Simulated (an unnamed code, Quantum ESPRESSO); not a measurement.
# BN (P6_3/mmc): third-order response, part 2 of 4

Which lines does BN (P6_3/mmc) show in Raman and infrared spectra?

Quantum ESPRESSO 8.0 development, patched; DFT LDA, scalar-relativistic, plane waves, PseudoDojo norm-conserving pseudopotentials.

So far. Step 2 (A first look): A gap of 4.3 eV opens on this mesh, so the crystal is taken as an insulator; the start stands at -3.6 GPa. The relaxed cell has a = 2.488, c = 6.415 Å (conventional setting).

The database entry behind the starting cell differs from later determinations by our own check (about 0.3 % short, minor phase), so it need not match the best structure at ambient conditions.

## (4) Relaxing the cell and atoms

A variable-cell run keeps the plane waves of its start, so its end shows a stress on a fresh basis; a second run from that cell removes it.

The input, relax.in:

```
 &control
    calculation='vc-relax',
    prefix='x',
    outdir='./tmp',
    pseudo_dir='./pseudo',
    tprnfor=.true.,
    tstress=.true.,
    forc_conv_thr=2.0d-05,
    etot_conv_thr=1.0d-07,
    nstep=40,
 /
 &system
    ibrav=4,
    celldm(1)=4.70149829,
    celldm(3)=2.57859959,
    nat=4,
    ntyp=2,
    ecutwfc=72.0,
    occupations='fixed',
    nbnd=10,
 /
 &electrons
    conv_thr=1.0d-11,
    mixing_beta=0.7,
    electron_maxstep=100,
 /
 &ions
 /
 &cell
    press_conv_thr=0.2,
 /
ATOMIC_SPECIES
 B      10.8100  B.upf
 N      14.0070  N.upf
ATOMIC_POSITIONS crystal
 B      0.333333333   0.666666667   0.250000000
 B      0.666666667   0.333333333   0.750000000
 N      0.333333333   0.666666667   0.750000000
 N      0.666666667   0.333333333   0.250000000
K_POINTS automatic
 9 9 4 0 0 0
```

The run is started by

```bash
$ OMP_NUM_THREADS=1 mpirun -n 4 pw.x -nk 4 -in relax.in > relax.out
```

Output:

```text
[banners, grids, parts of the stress and lines that vanish by symmetry left out]
[banner, memory and clock lines left out]
Program PWSCF v.8.0dev

[...]
kinetic-energy cutoff     =      72.0000  Ry
     charge density cutoff     =     288.0000  Ry
     scf convergence threshold =      1.0E-11
[...]
energy convergence thresh.=      1.0E-07
     force convergence thresh. =      2.0E-05
     press convergence thresh. =      2.0E-01
     Exchange-correlation= SLA-PW-NOGX-NOGC
                           (   1   4   0   0   0   0   0)
[...]
24 Sym. Ops., with inversion, found (12 have fractional translation)
[...]
number of k points=    36
[...]
End of self-consistent calculation
[...]
highest occupied, lowest unoccupied level (ev):     4.9303    9.1748
!    total energy              =     -53.68481362 Ry
[...]
convergence has been achieved in  19 iterations
[...]
atom    1 type  1   force =    -0.00000000   -0.00000000    0.00000000
     atom    2 type  1   force =     0.00000000    0.00000000    0.00000000
     atom    3 type  2   force =    -0.00000000    0.00000000    0.00000000
     atom    4 type  2   force =     0.00000000   -0.00000000   -0.00000000
     Total force =     0.000000     Total SCF correction =     0.000000
[...]
total   stress  (Ry/bohr**3)                   (kbar)     P=       -2.38
[...]
number of bfgs steps    =   0
[...]
CELL_PARAMETERS (alat=  4.70149829)
[...]
ATOMIC_POSITIONS (crystal)
B                0.3333333330        0.6666666670        0.2500000000
B                0.6666666670        0.3333333330        0.7500000000
N                0.3333333330        0.6666666670        0.7500000000
N                0.6666666670        0.3333333330        0.2500000000
[...]
New effective cutoffs (rho, wfc):  287.62   72.07
[...]
End of self-consistent calculation
[...]
highest occupied, lowest unoccupied level (ev):     4.9425    9.1880
!    total energy              =     -53.68481676 Ry
[...]
convergence has been achieved in   6 iterations
[...]
atom    1 type  1   force =     0.00000000    0.00000000    0.00000000
     atom    2 type  1   force =    -0.00000000   -0.00000000   -0.00000000
     atom    3 type  2   force =    -0.00000000   -0.00000000    0.00000000
     atom    4 type  2   force =     0.00000000    0.00000000   -0.00000000
     Total force =     0.000000     Total SCF correction =     0.000000
[...]
total   stress  (Ry/bohr**3)                   (kbar)     P=        0.15
[...]
number of bfgs steps    =   1
[...]
CELL_PARAMETERS (alat=  4.70149829)
[...]
ATOMIC_POSITIONS (crystal)
[...]
New effective cutoffs (rho, wfc):  288.08   72.30
[...]
End of self-consistent calculation
[...]
highest occupied, lowest unoccupied level (ev):     4.9606    9.2049
!    total energy              =     -53.68482354 Ry
[...]
convergence has been achieved in   7 iterations
[...]
atom    1 type  1   force =     0.00000000    0.00000000    0.00000000
     atom    2 type  1   force =     0.00000000    0.00000000    0.00000000
     atom    3 type  2   force =     0.00000000    0.00000000   -0.00000000
     atom    4 type  2   force =    -0.00000000    0.00000000    0.00000000
     Total force =     0.000000     Total SCF correction =     0.000000
[...]
total   stress  (Ry/bohr**3)                   (kbar)     P=        0.68
[...]
number of bfgs steps    =   3
[...]
CELL_PARAMETERS (alat=  4.70149829)
[...]
ATOMIC_POSITIONS (crystal)
[...]
New effective cutoffs (rho, wfc):  290.19   72.92
[...]
End of self-consistent calculation
[...]
highest occupied, lowest unoccupied level (ev):     5.0054    9.2453
!    total energy              =     -53.68483455 Ry
[...]
convergence has been achieved in  10 iterations
[...]
Total force =     0.000000     Total SCF correction =     0.000000
[...]
total   stress  (Ry/bohr**3)                   (kbar)     P=        0.26
[...]
number of bfgs steps    =   4
[...]
CELL_PARAMETERS (alat=  4.70149829)
[...]
ATOMIC_POSITIONS (crystal)
[...]
New effective cutoffs (rho, wfc):  290.72   73.08
[...]
End of self-consistent calculation
[...]
highest occupied, lowest unoccupied level (ev):     5.0164    9.2551
!    total energy              =     -53.68483503 Ry
[...]
convergence has been achieved in   8 iterations
[...]
Total force =     0.000000     Total SCF correction =     0.000000
[...]
total   stress  (Ry/bohr**3)                   (kbar)     P=        0.01
[...]
number of bfgs steps    =   5
[...]
small trust_radius: resetting bfgs history
[...]
CELL_PARAMETERS (alat=  4.70149829)
[...]
ATOMIC_POSITIONS (crystal)
[...]
New effective cutoffs (rho, wfc):  290.72   73.08
[...]
End of self-consistent calculation
[...]
highest occupied, lowest unoccupied level (ev):     5.0163    9.2550
!    total energy              =     -53.68483503 Ry
[...]
convergence has been achieved in   3 iterations
[...]
atom    1 type  1   force =    -0.00000000   -0.00000000   -0.00000000
     atom    2 type  1   force =     0.00000000    0.00000000    0.00000000
     atom    3 type  2   force =    -0.00000000   -0.00000000   -0.00000000
     atom    4 type  2   force =     0.00000000    0.00000000    0.00000000
     Total force =     0.000000     Total SCF correction =     0.000000
[...]
total   stress  (Ry/bohr**3)                   (kbar)     P=       -0.01
[...]
bfgs converged in   7 scf cycles and   6 bfgs steps
[...]
End of BFGS Geometry Optimization
     Final enthalpy           =     -53.6848350252 Ry
     File ./tmp/x.bfgs deleted, as requested
[...]
CELL_PARAMETERS (alat=  4.70149829)
[...]
ATOMIC_POSITIONS (crystal)
[...]
N                0.3333333330        0.6666666670        0.7500000000
N                0.6666666670        0.3333333330        0.2500000000
[...]
Final scf calculation at the relaxed structure.
[...]
kinetic-energy cutoff     =      72.0000  Ry
     charge density cutoff     =     288.0000  Ry
     scf convergence threshold =      1.0E-13
[...]
press convergence thresh. =      2.0E-01
     Exchange-correlation= SLA-PW-NOGX-NOGC
                           (   1   4   0   0   0   0   0)
[...]
24 Sym. Ops., with inversion, found (12 have fractional translation)
[...]
number of k points=    36
[...]
End of self-consistent calculation
[...]
highest occupied, lowest unoccupied level (ev):     5.0164    9.2551
!    total energy              =     -53.68475605 Ry
[...]
convergence has been achieved in  23 iterations
[...]
atom    1 type  1   force =     0.00000000    0.00000000    0.00000000
     atom    2 type  1   force =    -0.00000000   -0.00000000   -0.00000000
     atom    3 type  2   force =     0.00000000    0.00000000    0.00000000
     atom    4 type  2   force =     0.00000000    0.00000000    0.00000000
     Total force =     0.000000     Total SCF correction =     0.000000
[...]
total   stress  (Ry/bohr**3)                   (kbar)     P=       -0.53
[...]
XML data file, charge density, pseudopotentials, collected wavefunctions
```

Step by step:

```csv
step,energy less that of the first step (eV),largest force (eV/Å),pressure (GPa),volume (Å³)
1,0.0000,0.0000,-0.24,34.39
2,0.0000,0.0000,0.01,34.35
3,-0.0001,0.0000,0.08,34.29
4,-0.0002,0.0000,0.07,34.24
5,-0.0003,0.0000,0.03,34.15
6,-0.0003,0.0000,0.00,34.12
7,-0.0003,0.0000,0.00,34.12
8,0.0008,0.0000,-0.05,34.12
```

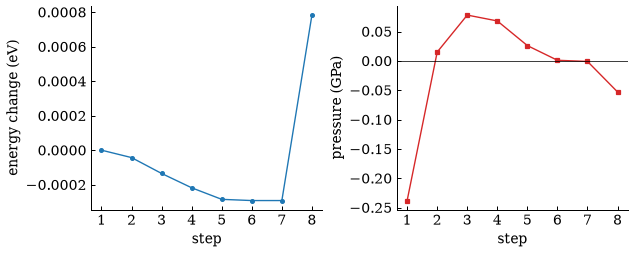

Energy and pressure along the relaxation.

```
conventional cell, symmetrised  before  after  change
                         a (Å)   2.488  2.488  -0.0 %
                         b (Å)   2.488  2.488  -0.0 %
                         c (Å)   6.415  6.367  -0.8 %
              volume (Å³/atom)    8.60   8.53  -0.8 %
```

The relaxed structure:

```cif
data_structure
_symmetry_space_group_name_H-M 'P 1'
_symmetry_Int_Tables_number 1
_cell_length_a 2.4876
_cell_length_b 2.4876
_cell_length_c 6.3667
_cell_angle_alpha 90.000
_cell_angle_beta 90.000
_cell_angle_gamma 120.000
_cell_volume 34.12
loop_
_atom_site_label
_atom_site_type_symbol
_atom_site_fract_x
_atom_site_fract_y
_atom_site_fract_z
_atom_site_occupancy
B1 B 0.33333 0.66667 0.25000 1
B2 B 0.66667 0.33333 0.75000 1
N3 N 0.33333 0.66667 0.75000 1
N4 N 0.66667 0.33333 0.25000 1
```

The last row of the table of steps is pw.x's closing run on a basis chosen anew for the final cell, so its energy can jump.

Read from the output:

```
volume per atom   : 8.530 Å³
pressure          : -0.05333 GPa
gap on the k-mesh : 4.239 eV
```

The volume changes by -0.8 % from the cell with which this run began.

## (5) Ground state

The response is built on this ground state, so it is converged far tighter than an energy would need. With a gap, occupations are fixed, which also allows the response to an electric field.

The input, scf.in:

```
 &control
    calculation='scf',
    prefix='x',
    outdir='./tmp',
    pseudo_dir='./pseudo',
    tprnfor=.true.,
    tstress=.true.,
 /
 &system
    ibrav=4,
    celldm(1)=4.70097071,
    celldm(3)=2.55931454,
    nat=4,
    ntyp=2,
    ecutwfc=72.0,
    occupations='fixed',
    nbnd=10,
 /
 &electrons
    conv_thr=1.0d-12,
    mixing_beta=0.7,
    electron_maxstep=100,
 /
ATOMIC_SPECIES
 B      10.8100  B.upf
 N      14.0070  N.upf
ATOMIC_POSITIONS crystal
 B      0.333333333   0.666666667   0.250000000
 B      0.666666667   0.333333333   0.750000000
 N      0.333333333   0.666666667   0.750000000
 N      0.666666667   0.333333333   0.250000000
K_POINTS automatic
 9 9 4 0 0 0
```

The run is started by

```bash
$ OMP_NUM_THREADS=1 mpirun -n 4 pw.x -nk 4 -in scf.in > scf.out
```

Output:

```text
[banners, grids, parts of the stress and lines that vanish by symmetry left out]
[banner, memory and clock lines left out]
Program PWSCF v.8.0dev

[...]
kinetic-energy cutoff     =      72.0000  Ry
     charge density cutoff     =     288.0000  Ry
     scf convergence threshold =      1.0E-12
[...]
Exchange-correlation= SLA-PW-NOGX-NOGC
                           (   1   4   0   0   0   0   0)
[...]
24 Sym. Ops., with inversion, found (12 have fractional translation)
[...]
number of k points=    36
[...]
End of self-consistent calculation
[...]
highest occupied, lowest unoccupied level (ev):     5.0164    9.2551
!    total energy              =     -53.68475605 Ry
[...]
convergence has been achieved in  22 iterations
[...]
atom    1 type  1   force =    -0.00000000   -0.00000000    0.00000000
     atom    2 type  1   force =     0.00000000   -0.00000000   -0.00000000
     atom    3 type  2   force =     0.00000000    0.00000000    0.00000000
     atom    4 type  2   force =    -0.00000000   -0.00000000   -0.00000000
     Total force =     0.000000     Total SCF correction =     0.000000
[...]
total   stress  (Ry/bohr**3)                   (kbar)     P=       -0.53
[...]
XML data file, charge density, pseudopotentials, collected wavefunctions
```

Numbers from this step:

* pressure: -0.05267 GPa

The cell stands at -0.053 GPa, close enough for phonons.

## (6) Linear response at Γ

At q = 0 one unit cell holds all displacements; symmetry groups them into irreducible representations that are solved one by one. The response to a field gives ε∞ and the Born charges, which polar modes need. Third-order response adds the Raman tensors.

The input, ph.in:

```
phonons
 &inputph
    prefix='x',
    outdir='./tmp',
    fildyn='g.dyn',
    tr2_ph=1.0d-18,
    epsil=.true.,
    lraman=.true.,
    elop=.true.,
 /
0.000000000000 0.000000000000 0.000000000000
```

The run is started by

```bash
$ OMP_NUM_THREADS=1 mpirun -n 4 ph.x -nk 4 -in ph.in > ph.out
```

Output:

```text
[banners, grids, parts of the stress and lines that vanish by symmetry left out]
[banner, memory and clock lines left out]
Program PHONON v.8.0dev

[...]
(   1q-points):
[...]
Exchange-correlation= PW
                           (   1   4   0   0   0   0   0)
[...]
kinetic-energy cut-off    =      72.0000  Ry
     charge density cut-off    =     288.0000  Ry
     convergence threshold     =      1.0E-18
[...]
Exchange-correlation= PW
                           (   1   4   0   0   0   0   0)
[...]
q = (   0.0000000   0.0000000   0.0000000 )
     25 Sym.Ops. (with q -> -q+G )
     G cutoff =  161.2159  (  19025 G-vectors)     FFT grid: ( 25, 25, 72)
     number of k points=    36
[...]
Mode symmetry, D_6h(6/mmm) point group:
[...]
Dielectric constant
[...]
End of electric fields calculation
          Dielectric constant in cartesian axis
          (       4.904858658      -0.000000000      -0.000000000 )
          (      -0.000000000       4.904858658       0.000000000 )
          (      -0.000000000       0.000000000       2.943919986 )
          Effective charges (d Force / dE) in cartesian axis without acoustic sum rule applied (asr)
           atom    1  B     Mean Z*:        2.08672
      Ex  (        2.69851       -0.00000        0.00000 )
      Ey  (       -0.00000        2.69851        0.00000 )
      Ez  (        0.00000        0.00000        0.86316 )
           atom    2  B     Mean Z*:        2.08672
      Ex  (        2.69851       -0.00000       -0.00000 )
      Ey  (       -0.00000        2.69851       -0.00000 )
      Ez  (       -0.00000        0.00000        0.86316 )
           atom    3  N     Mean Z*:       -2.08689
      Ex  (       -2.69872        0.00000        0.00000 )
      Ey  (        0.00000       -2.69872       -0.00000 )
      Ez  (        0.00000       -0.00000       -0.86323 )
           atom    4  N     Mean Z*:       -2.08689
      Ex  (       -2.69872        0.00000        0.00000 )
      Ey  (        0.00000       -2.69872       -0.00000 )
      Ez  (        0.00000        0.00000       -0.86323 )
          Effective charges Sum: Mean:       -0.00033
[...]
Effective charges (d Force / dE) in cartesian axis with asr applied:
           atom    1  B     Mean Z*:        2.08681
[...]
atom    2  B     Mean Z*:        2.08681
[...]
atom    3  N     Mean Z*:       -2.08681
[...]
atom    4  N     Mean Z*:       -2.08681
[...]
Dielectric constant from finite-differences
          (       4.904850803       0.000000000       0.000000000 )
          (      -0.000000000       4.904850803      -0.000000000 )
          (       0.000000000      -0.000000000       2.943792829 )
[...]
(       0.000000000       0.000000000       0.000000000 )
          (       0.000000000      -0.000000000       0.000000000 )
          (       0.000000000      -0.000000000       0.000000000 )
          (       0.000000000      -0.000000000      -0.000000000 )
          (      -0.000000000       0.000000000      -0.000000000 )
          (       0.000000000       0.000000000      -0.000000000 )
          (       0.000000000       0.000000000       0.000000000 )
          (      -0.000000000      -0.000000000       0.000000000 )
[...]
(      -0.000000000      -1.377090634       0.000000000 )
          (       0.000000000       0.000000000       0.000000000 )
          (      -0.000000000      -0.000000000       0.000000000 )
          (      -0.000000000      -0.000000000       0.000000000 )
          (       0.000000000       0.000000000       0.000000000 )
[...]
Representation #   1 mode #   1
[...]
End of self-consistent calculation
     Convergence has been achieved
     Representation #   2 mode #   2
[...]
End of self-consistent calculation
     Convergence has been achieved
     Representation #   3 modes #   3   4
[...]
End of self-consistent calculation
     Convergence has been achieved
     Representation #   4 modes #   5   6
[...]
End of self-consistent calculation
     Convergence has been achieved
     Representation #   5 mode #   7
[...]
End of self-consistent calculation
     Convergence has been achieved
     Representation #   6 mode #   8
[...]
End of self-consistent calculation
     Convergence has been achieved
     Representation #   7 modes #   9  10
[...]
End of self-consistent calculation
     Convergence has been achieved
     Representation #   8 modes #  11  12
[...]
End of self-consistent calculation
     Convergence has been achieved
[...]
Dielectric constant in cartesian axis
          (       4.904858658      -0.000000000      -0.000000000 )
          (      -0.000000000       4.904858658       0.000000000 )
          (      -0.000000000       0.000000000       2.943919986 )
          Effective charges (d Force / dE) in cartesian axis without acoustic sum rule applied (asr)
           atom    1  B     Mean Z*:        2.08672
      Ex  (        2.69851       -0.00000        0.00000 )
      Ey  (       -0.00000        2.69851        0.00000 )
      Ez  (        0.00000        0.00000        0.86316 )
           atom    2  B     Mean Z*:        2.08672
      Ex  (        2.69851       -0.00000       -0.00000 )
      Ey  (       -0.00000        2.69851       -0.00000 )
      Ez  (       -0.00000        0.00000        0.86316 )
           atom    3  N     Mean Z*:       -2.08689
      Ex  (       -2.69872        0.00000        0.00000 )
      Ey  (        0.00000       -2.69872       -0.00000 )
      Ez  (        0.00000       -0.00000       -0.86323 )
           atom    4  N     Mean Z*:       -2.08689
      Ex  (       -2.69872        0.00000        0.00000 )
      Ey  (        0.00000       -2.69872       -0.00000 )
      Ez  (        0.00000        0.00000       -0.86323 )
          Effective charges Sum: Mean:       -0.00033
[...]
Effective charges (d Force / dE) in cartesian axis with asr applied:
           atom    1  B     Mean Z*:        2.08681
[...]
atom    2  B     Mean Z*:        2.08681
[...]
atom    3  N     Mean Z*:       -2.08681
[...]
atom    4  N     Mean Z*:       -2.08681
[...]
q = (    0.000000000   0.000000000   0.000000000 )
[...]
freq (    1) =       0.039798 [THz] =       1.327534 [cm-1]
     freq (    2) =       0.039798 [THz] =       1.327534 [cm-1]
     freq (    3) =       0.044180 [THz] =       1.473691 [cm-1]
     freq (    4) =       1.654909 [THz] =      55.201831 [cm-1]
     freq (    5) =       1.654909 [THz] =      55.201831 [cm-1]
     freq (    6) =       3.849468 [THz] =     128.404431 [cm-1]
     freq (    7) =      22.469955 [THz] =     749.517019 [cm-1]
     freq (    8) =      24.476107 [THz] =     816.435038 [cm-1]
     freq (    9) =      41.610551 [THz] =    1387.978595 [cm-1]
     freq (   10) =      41.610551 [THz] =    1387.978595 [cm-1]
     freq (   11) =      41.613082 [THz] =    1388.063015 [cm-1]
     freq (   12) =      41.613082 [THz] =    1388.063015 [cm-1]
[...]
Mode symmetry, D_6h(6/mmm) point group:
     freq (   1-   2) =          1.3  [cm-1]   --> E_1u            I
     freq (   3-   3) =          1.5  [cm-1]   --> A_2u            I
     freq (   4-   5) =         55.2  [cm-1]   --> E_2g            R
     freq (   6-   6) =        128.4  [cm-1]   --> B_1g
     freq (   7-   7) =        749.5  [cm-1]   --> A_2u            I
     freq (   8-   8) =        816.4  [cm-1]   --> B_1g
     freq (   9-  10) =       1388.0  [cm-1]   --> E_1u            I
     freq (  11-  12) =       1388.1  [cm-1]   --> E_2g            R
```

Read from the output:

```
miss of the charge sum rule                                       : 4.20e-4 e
largest acoustic frequency at the zone centre before the sum rule : 1.47 cm⁻¹
highest optical zone-centre mode (no LO-TO term)                  : 1388 cm⁻¹
lowest optical zone-centre mode                                   : 55.2 cm⁻¹
mean high-frequency dielectric constant                           : 4.251
largest Born charge in size (third of the trace)                  : 2.087 e
```

Born charge (rows field, columns displacement), before the sum rule (e), principal values of the symmetric part by kind of site:

```
atom  atoms with these values    low  middle   high   mean
  B1                        2   0.86    2.70   2.70   2.09
  N3                        2  -2.70   -2.70  -0.86  -2.09
```

In full for N3:

```
-2.70  0.00  0.00
 0.00 -2.70  0.00
 0.00  0.00 -0.86
```

High-frequency dielectric tensor:

```
4.90 0.00 0.00
0.00 4.90 0.00
0.00 0.00 2.94
```

The acoustic modes at Γ come out as far as 1.5 cm⁻¹ from zero, where they should vanish, a small numerical error; the Born charges miss their sum rule by 4.2e-4 e, which is good.

[end of part 2 of 4]

[Host names and launcher messages were left out of these logs when they were recorded.]

[Logs are printed without paths, hosts, clocks, repeated set-up lines and the standing remarks that a program may print on its own settings, such as how far it seeks lower states.]

[Hosts, paths, dates, database ids (printed as entryN), source tags and the programs' standing remarks are cut or masked in the printed files.]
